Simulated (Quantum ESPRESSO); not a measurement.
# AgBr: electron bands

AgBr (space group I4/mmm, No. 139), with a = 3.977 Å and c = 5.517 Å. The bands below were calculated in Quantum ESPRESSO with the LDA functional (a plane-wave cutoff of 544 eV and 8 × 8 × 8 k-points). Dots are the computed points. Zero is the top of the valence band.

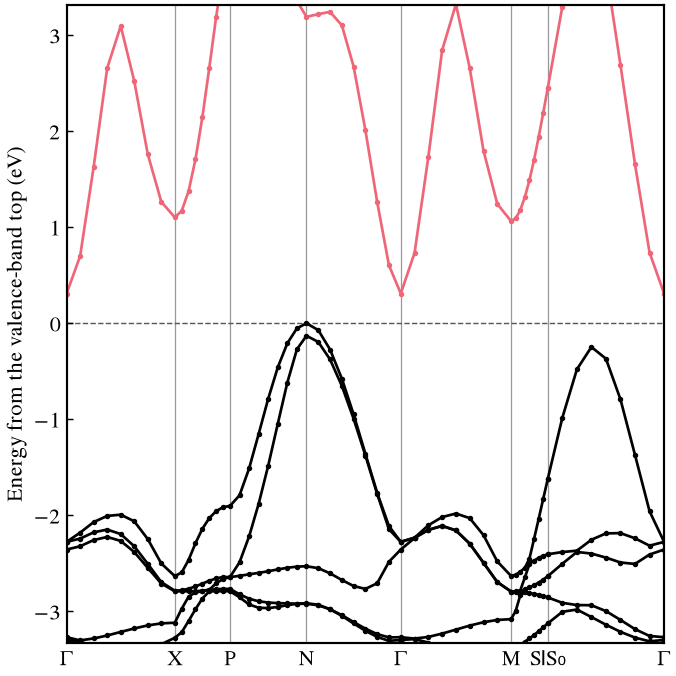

Along this path the valence-band top lies at N and the conduction-band bottom at Γ. The gap between them is 0.31 eV and indirect; the smallest vertical gap is 2.59 eV, at Γ. LDA as a rule gives too small a gap, so the measured one is probably larger. The run leaves out spin–orbit coupling, which splits some of these bands by up to a few tenths of an eV. AgBr normally takes another structure (Fm3̄m).

| point | highest filled (eV) | lowest empty (eV) | difference (eV) |
| --- | --- | --- | --- |
| Γ | −2.28 | 0.31 | 2.59 |
| X | −2.63 | 1.10 | 3.74 |
| P | −1.90 | 3.84 | 5.74 |
| N | 0.00 | 3.19 | 3.19 |
| M | −2.63 | 1.06 | 3.69 |
| S | −1.62 | 2.45 | 4.07 |
| S₀ | −1.62 | 2.45 | 4.07 |

Some of these levels lie outside the frame of the plot.

Wall times in the study that this comes from, which may hold more runs than are used here (Quantum ESPRESSO's pw.x, LDA, AgBr, 2 atoms, cutoff 40 Ry), all on 4 MPI ranks of Intel Xeon Platinum 8559C (Emerald Rapids), shared host:

| run | k-mesh | wall time |
| --- | --- | --- |
| SCF | 8×8×8 | 5.3 s |
| bands at fixed density | – | 3.8 s |

Each time is that of one step. Some steps read the files of earlier runs, which need not all be listed here.

[This study's Quantum ESPRESSO runs used version 7.5.]
